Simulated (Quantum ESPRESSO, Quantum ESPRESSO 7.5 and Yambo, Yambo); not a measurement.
## A GW chain in Yambo: MoS2 (2H monolayer)

Wanted: ground state, empty states, screening and self-energy for MoS2 (2H monolayer).

Main program and level: Quantum ESPRESSO 7.5 and Yambo 5.3.0; PBE and many-body steps on it, plane waves.

**The experiments to reproduce.**

- Gap 2.75 eV: quasiparticle (electronic) gap from STS, without graphene; scanning tunnelling spectroscopy; 77 K; monolayer (“Slow cooling and efficient extraction of C-exciton hot carriers in MoS2 monolayer”, 2017, pmc:5227064).

- Gap 2 eV: quasiparticle gap from STS, about 4 nm away from grain boundary; scanning tunnelling spectroscopy; 300 K; monolayer on HOPG (“Evolution of Metastable Defects and Its Effect on the Electronic Properties of MoS2 Films”, 2018, pmc:5928116).

- Gap 1.83 eV: direct optical gap (absorption threshold, includes excitonic effects); spectroscopic ellipsometry, absorption edge extrapolation; monolayer (CVD-grown monolayer transferred to fused silica) on fused silica (“Broad Band Optical Properties of Large Area Monolayer CVD Molybdenum Disulfide”, 2014, arxiv:1407.6997).

- Gap 1.86 eV: optical gap (exciton transition) from PL at room temperature; photoluminescence; 300 K; monolayer (ensemble of vapor-phase grown monolayer flakes on HOPG) on graphite (HOPG) (“Direct imaging of the band profile in single layer small MoS2 on graphite: quasiparticle energy gap, metallic edge states and edge band bending”, 2014, arxiv:1401.5100).

- Gap 2.4 eV: quasiparticle gap of monolayer from STS; scanning tunnelling spectroscopy; monolayer (CVD-grown on highly oriented pyrolytic graphite, n-type, UHV) on HOPG (“Nanoscale redox mapping at the MoS2-liquid interface”, 2021, pmc:7910562).

This is a selection; 32 further reports are not listed.

Most raw output is cut from this account.

### 1. Set-up

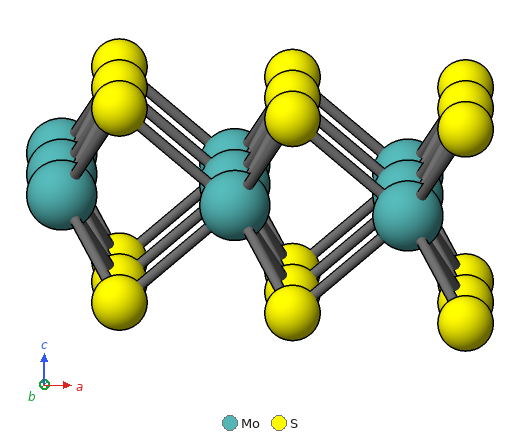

Start, viewed nearly edge on; molybdenum teal, sulfur yellow. 3×3×1 cells are drawn.

The cell holds 3 atoms: 1 Mo and 2 S. Its edges and angles: a = 3.468 Å, b = 3.468 Å, c = 16.000 Å, α = 90.0°, β = 90.0°, γ = 120.0°. It derives from  ([{'formula': 'MoS2', 'spacegroup': 194, 'source': 'prototype of the bulk crystal'}]). Vacuum lies along c.

The start is a generated structure, not a measured one.

### 2. Relaxation

This step: Quantum ESPRESSO 7.5; DFT, PBE, plane waves, norm-conserving pseudopotentials.

A relaxation at this level of theory: leftover forces would pass straight into the levels.

The input, pw.in:

```
&control
  calculation = 'vc-relax'
  prefix = 'x'
  outdir = 'o'
  pseudo_dir = 'pseudo'
  forc_conv_thr = 4e-4
  nstep = 60
/
&system
  ibrav = 0
  nat = 3
  ntyp = 2
  ecutwfc = 92.0
  nbnd = 18
  force_symmorphic = .true.
  occupations = 'smearing'
  smearing = 'fd'
  degauss = 0.002
/
&electrons
  conv_thr = 1e-9
  electron_maxstep = 80
  mixing_beta = 0.5
/
&ions
/
&cell
  press_conv_thr = 0.3
  cell_dofree = '2Dxy'
/
ATOMIC_SPECIES
  Mo 95.95 Mo.upf
  S 32.06 S.upf
CELL_PARAMETERS angstrom
  3.4681845800 -0.0000000000 0.0000000000
  -1.7340922900 3.0035359513 0.0000000000
  0.0000000000 0.0000000000 16.0000000000
ATOMIC_POSITIONS crystal
  Mo 0.3333333333 0.6666666667 0.5000000000
  S 0.6666666667 0.3333333333 0.6058205925
  S 0.6666666667 0.3333333333 0.3941794075
K_POINTS automatic
  9 9 1 0 0 0
```

Launch:

```bash
OMP_NUM_THREADS=1 mpirun -n 16 pw.x -nk 8 -in pw.in > pw.out
```

It took 90 s on 16 MPI ranks of AMD EPYC 7R43, shared host; peak memory 1.7 GiB.

Step by step:

```
step  energy less that of the first step (eV)  largest force (eV/Å)  volume (Å³)
   1                                   0.0000                2.7235       166.67
   2                                  -0.4961                2.0475       162.01
   3                                  -0.9145                1.0716       156.35
   4                                  -1.1520                0.5985       148.05
   5                                  -1.1743                0.5323       146.73
   6                                  -1.1965                0.4129       145.29
   7                                  -1.2193                0.2388       143.14
   8                                  -1.2297                0.0062       140.49
   9                                  -1.2297                0.0017       140.58
  10                                  -1.2293                0.0016       140.58
```

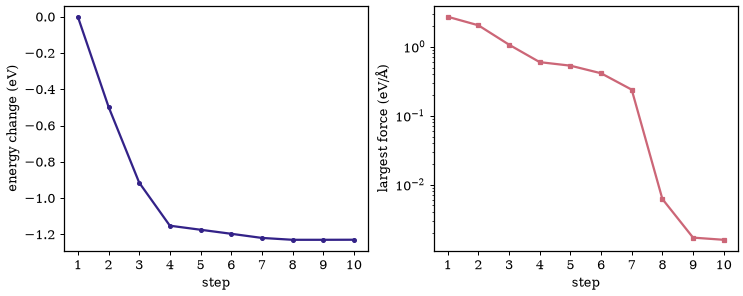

Energy and largest force along the relaxation.

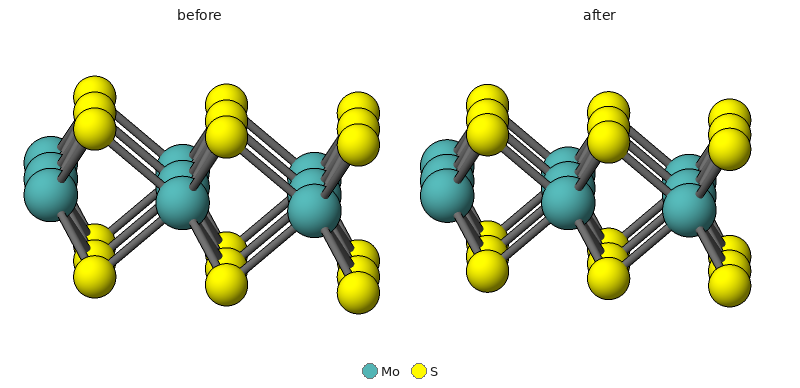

The structure before and after the relaxation, drawn at the same scale.

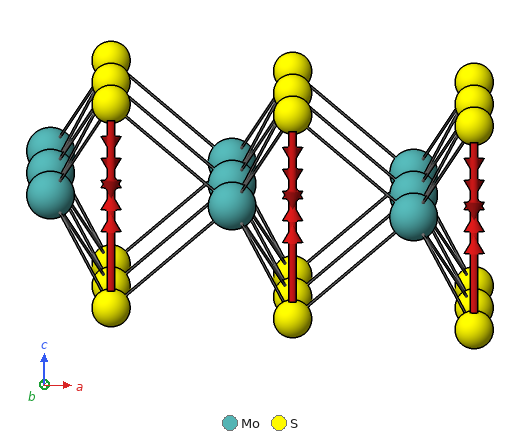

Displacements in the relaxation, exaggerated, measured against the changing cell; the longest in the cell stands for 0.13 Å. 3×3×1 cells are drawn.

```
cell as run  before  after  change
      a (Å)   3.468  3.185  -8.2 %
      b (Å)   3.468  3.185  -8.2 %
```

The atoms that moved most (Å, along periodic axes as changes of fractional coordinates times the final cell, across vacuum about the mean position):

```
atom     dx     dy      dz  length
  S2  0.000  0.000  -0.130   0.130
  S3  0.000  0.000   0.130   0.130
```

The relaxed structure:

```
Mo S
1.0
     3.18519    0.00000    0.00000
    -1.59259    2.75845    0.00000
     0.00000    0.00000   16.00000
Mo S
1 2
Direct
  0.33333 0.66667 0.50000
  0.66667 0.33333 0.59769
  0.66667 0.33333 0.40231
```

### 3. Ground state

The ground-state density comes first.

The input, pw.in:

```
&control
  calculation = 'scf'
  prefix = 'x'
  outdir = 'o'
  pseudo_dir = 'pseudo'
  tprnfor = .true.
  tstress = .true.
/
&system
  ibrav = 0
  nat = 3
  ntyp = 2
  ecutwfc = 72.0
  nbnd = 18
  force_symmorphic = .true.
/
&electrons
  conv_thr = 1e-10
  electron_maxstep = 80
  mixing_beta = 0.5
/
ATOMIC_SPECIES
  Mo 95.95 Mo.upf
  S 32.06 S.upf
CELL_PARAMETERS angstrom
  3.1851871550 -0.0000000002 0.0000000000
  -1.5925935773 2.7584529921 0.0000000000
  0.0000000000 0.0000000000 16.0000000000
ATOMIC_POSITIONS crystal
  Mo 0.3333333333 0.6666666667 0.5000000000
  S 0.6666666667 0.3333333333 0.5976878830
  S 0.6666666667 0.3333333333 0.4023121170
K_POINTS automatic
  12 12 1 0 0 0
```

The job ended after 8.5 s (16 MPI ranks; peak memory 1.3 GiB; 2.2 min of CPU time).

This step gave:

```yaml
total_energy: -2515.6882 eV
gap: 1.657 eV
k_of_the_valence_top: 0, 0, 0
k_of_the_conduction_bottom: 0.3333, 0.3333, 0
least_direct_gap: 1.676 eV
pressure: -0.06900 GPa
```

The gap is indirect, with the least direct gap 0.018 eV higher.

### 4. Bands along the symmetry lines

The cheap functional maps the bands first; the places of the edges decide which points the dearer methods must see.

The input, pw.in:

```
&control
  calculation = 'bands'
  prefix = 'x'
  outdir = 'o'
  pseudo_dir = 'pseudo'
/
&system
  ibrav = 0
  nat = 3
  ntyp = 2
  ecutwfc = 72.0
  nbnd = 19
  force_symmorphic = .true.
/
&electrons
  conv_thr = 1e-9
  electron_maxstep = 80
  diago_full_acc = .true.
  diago_thr_init = 5e-6
/
ATOMIC_SPECIES
  Mo 95.95 Mo.upf
  S 32.06 S.upf
CELL_PARAMETERS angstrom
  3.1851871550 -0.0000000002 0.0000000000
  -1.5925935773 2.7584529921 0.0000000000
  0.0000000000 0.0000000000 16.0000000000
ATOMIC_POSITIONS crystal
  Mo 0.3333333333 0.6666666667 0.5000000000
  S 0.6666666667 0.3333333333 0.5976878830
  S 0.6666666667 0.3333333333 0.4023121170
K_POINTS crystal
  25
  0.00000000 0.00000000 0.00000000 1
  0.06250000 0.00000000 0.00000000 1
  0.12500000 0.00000000 0.00000000 1
  0.18750000 0.00000000 0.00000000 1
  0.25000000 0.00000000 0.00000000 1
  0.31250000 0.00000000 0.00000000 1
  0.37500000 0.00000000 0.00000000 1
  0.43750000 0.00000000 0.00000000 1
  0.50000000 0.00000000 0.00000000 1
  0.47916667 0.04166667 0.00000000 1
  0.45833333 0.08333333 0.00000000 1
  0.43750000 0.12500000 0.00000000 1
  0.41666666 0.16666666 0.00000000 1
  0.39583333 0.20833333 0.00000000 1
  0.37500000 0.25000000 0.00000000 1
  0.35416666 0.29166666 0.00000000 1
  0.33333333 0.33333333 0.00000000 1
  0.29166666 0.29166666 0.00000000 1
  0.25000000 0.25000000 0.00000000 1
  0.20833333 0.20833333 0.00000000 1
  0.16666666 0.16666666 0.00000000 1
  0.12500000 0.12500000 0.00000000 1
  0.08333333 0.08333333 0.00000000 1
  0.04166667 0.04166667 0.00000000 1
  0.00000000 0.00000000 0.00000000 1
```

Launch:

```bash
OMP_NUM_THREADS=1 mpirun -n 16 pw.x -nk 16 -in pw.in > pw.out
```

Elapsed: 4.5 s, on 16 MPI ranks; peak memory 1.4 GiB; 66 s of CPU time.

This step gave:

```
gap                        : 1.657 eV
k of the valence top       : 0, 0, 0
k of the conduction bottom : 0.3333, 0.3333, 0
least direct gap           : 1.676 eV
```

The gap is 1.657 eV, as in the run before at this level.

The electronic bands at the labelled points (eV, zero at the top of the highest filled band):

```
point  band 10  band 11  band 12  band 13  band 14  band 15  band 16  band 17
    Γ    -1.76    -1.50    -1.50     0.00     2.75     2.75     3.00     3.00
    M    -3.16    -1.86    -0.98    -0.63     2.23     2.74     3.86     4.29
    K    -3.55    -2.86    -2.15    -0.02     1.66     3.06     3.53     4.84
    Γ    -1.76    -1.50    -1.50     0.00     2.75     2.75     3.00     3.00
```

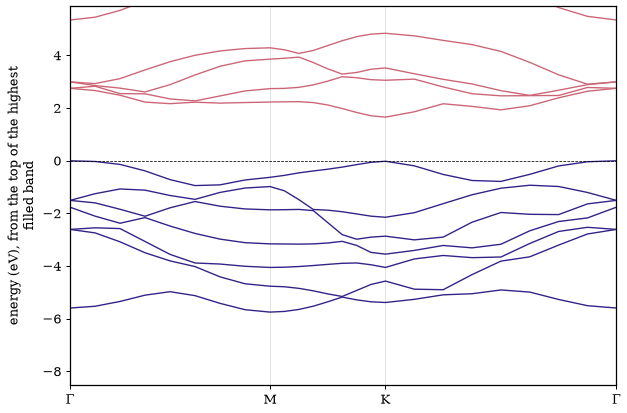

Electronic bands along the path; lines of filled and empty bands in two colours.

### 5. Empty states on the mesh, 9×9×1 mesh, 109 bands

The sums over transitions need many empty states on a uniform mesh; this step solves for them.

The input, pw.in:

```
&control
  calculation = 'nscf'
  prefix = 'x'
  outdir = 'o'
  pseudo_dir = 'pseudo'
/
&system
  ibrav = 0
  nat = 3
  ntyp = 2
  ecutwfc = 72.0
  nbnd = 109
  force_symmorphic = .true.
/
&electrons
  conv_thr = 1e-9
  electron_maxstep = 80
  diago_full_acc = .true.
  diago_thr_init = 5e-6
/
ATOMIC_SPECIES
  Mo 95.95 Mo.upf
  S 32.06 S.upf
CELL_PARAMETERS angstrom
  3.1851871550 -0.0000000002 0.0000000000
  -1.5925935773 2.7584529921 0.0000000000
  0.0000000000 0.0000000000 16.0000000000
ATOMIC_POSITIONS crystal
  Mo 0.3333333333 0.6666666667 0.5000000000
  S 0.6666666667 0.3333333333 0.5976878830
  S 0.6666666667 0.3333333333 0.4023121170
K_POINTS automatic
  9 9 1 0 0 0
```

Launch:

```bash
OMP_NUM_THREADS=1 mpirun -n 16 pw.x -nk 4 -in pw.in > pw.out
```

It took 10 s on 16 MPI ranks; peak memory 1.2 GiB.

This step gave:

| Item | Value |
| --- | --- |
| gap | 1.657 eV |
| k of the valence top | 0, 0, 0 |
| k of the conduction bottom | 0.3333, 0.3333, 0 |
| least direct gap | 1.676 eV |
| k points computed | 12 |
| lowest point of the top converged band, above the valence top | 42.68 eV |

On this mesh the gap is 1.657 eV.

### 6. Conversion and set-up

This step: Yambo 5.3.0; conversion and set-up on PBE, plane waves, norm-conserving pseudopotentials.

The states are converted to the many-body program's format and the q mesh is built.

Launch:

```bash
(cd o/x.save; p2y > p2y.log; mv SAVE ../..); yambo > setup.log
```

### 7. Screening and self-energy, 9×9×1 mesh, 109 bands, screening to 129.3 eV

G0W0 replaces the xc potential by the self-energy, built once from these orbitals. Only a window of levels is corrected, while the sums run over the empty bands that the input names.

This step: G0W0 on PBE, plane waves, norm-conserving pseudopotentials.

The input, gw1.in:

```
HF_and_locXC
gw0
dyson
ppa
em1d
rim_cut
rim_w
RandQpts= 3000000
RandGvec= 100 RL
CUTGeo= "slab z"
RandGvecW= 9 RL
EXXRLvcs= 72 Ry
VXCRLvcs= 288 Ry
Chimod= "HARTREE"
% BndsRnXp
 1 | 109 |
%
NGsBlkXp= 9.5 Ry
% LongDrXp
 1 | 1 | 0 |
%
% GbndRnge
 1 | 109 |
%
DysSolver= "n"
ExtendOut
PPAPntXp= 27.21138 eV
% QPkrange
 1 | 1 | 12 | 15 |
 12 | 12 | 12 | 15 |
%
```

Launch:

```bash
OMP_NUM_THREADS=2 mpirun -n 8 yambo -F gw1.in -J gw1 -C gw1 > gw1.log
```

This step gave:

```
G0W0 gap on the points computed              : 2.621 eV
starting gap on the mesh                     : 1.657 eV
k of the valence top                         : 0.3333, 0.3333, 0
k of the conduction bottom                   : 0.3333, 0.3333, 0
least direct G0W0 gap on the computed points : 2.621 eV
Z at the valence top                         : 0.7512
Z at the conduction bottom                   : 0.7473
```

The gap on the mesh goes from 1.66 eV to 2.62 eV, a correction of +0.96 eV.

Limits: finite bands, cutoff and mesh; no spin-orbit coupling. v1 is the top filled band, c1 the lowest empty one. Levels before and after the correction, in eV, zero at the valence-band top of each column:

```
           conduction bottom  valence top
Kohn-Sham               1.66         0.00
     G0W0               2.62         0.00
```

```
                        level  energy (eV)
Kohn-Sham  (0.333 0.333 0) v2       -2.145
Kohn-Sham  (0.333 0.333 0) v1       -0.018
Kohn-Sham  (0.333 0.333 0) c1        1.657
Kohn-Sham  (0.333 0.333 0) c2        3.058
     G0W0  (0.333 0.333 0) v2       -2.642
     G0W0  (0.333 0.333 0) v1        0.000
     G0W0  (0.333 0.333 0) c1        2.621
     G0W0  (0.333 0.333 0) c2        3.942
```

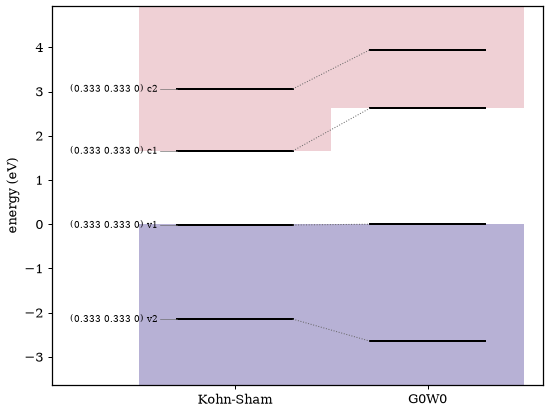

Levels before and after the correction. Shaded: valence and conduction bands.

### 8. Where the time went

Times are wall times on the hardware named with each run, good to a factor of about two.

```
                          step     time  memory (GiB)
                    relaxation     90 s           1.7
                  ground state    8.5 s           1.3
bands along the symmetry lines    4.5 s           1.4
      empty states on the mesh     10 s           1.2
```

### 9. Summary of results

| Item | Value |
| --- | --- |
| PBE gap | 1.66 eV, indirect (only 18 meV under the direct gap) |
| G0W0 gap on the mesh | 2.62 eV |
| GW settings | 9×9×1 mesh, 109 bands, screening to 129.3 eV, Godby-Needs plasmon pole |
| known limits | not at the basis limit; no spin-orbit coupling |

G0W0 moves the gap on the mesh from 1.66 eV to 2.62 eV (+0.96 eV), with Z of 0.75 and 0.75 at the edges. Only 2 of the mesh's irreducible points were corrected, so a valley elsewhere could overtake. The dearest step here is «screening and self-energy». Against experiment, by G0W0@PBE: the gap of 2.62 eV lies −0.13 eV from the measured 2.75 eV (electronic, 77 K, 2017); the gap of 2.62 eV lies +0.62 eV from the measured 2 eV (electronic, 300 K, on HOPG, 2018); the direct gap of 2.62 eV lies +0.79 eV from the measured 1.83 eV (exciton, on fused silica, 2014); the direct gap of 2.62 eV lies +0.76 eV from the measured 1.86 eV (exciton, 300 K, on graphite (HOPG), 2014); the gap of 2.62 eV lies +0.22 eV from the measured 2.4 eV (electronic, on HOPG, 2021). An exciton line or allowed optical edge lies below the quasiparticle gap by the binding energy; a forbidden edge can push the onset above it. The computed sheet is free-standing; a substrate or cover screens it further and lowers both gap and binding, while the exciton line moves little. The calculation has static nuclei and no excitons; a measured gap holds zero-point and thermal motion, which mostly lowers it. Bands and cutoff are finite, so the gap is not at the basis limit. The miss can reach some tenths of an eV and take either sign; the mesh is an error of its own. In the G0W0 run levels were corrected at 2 k points alone, so a gap called «on the mesh» is the least over those, and an edge elsewhere would be missed. The many-body steps are scalar-relativistic: spin-orbit coupling is not in them.

[Paths, hosts, dates, memory and timing lines, banners, echoed tables and standing remarks are left out of the program output.]

[Logs are printed without paths, hosts, clocks, repeated set-up lines and the standing remarks that a program may print on its own settings, such as how far it seeks lower states.]

[Runs of the session that timed out or met a known fault of the program may be left out.]

[Hosts, paths, dates, database ids (printed as entryN), source tags and the programs' standing remarks are cut or masked in the printed files.]
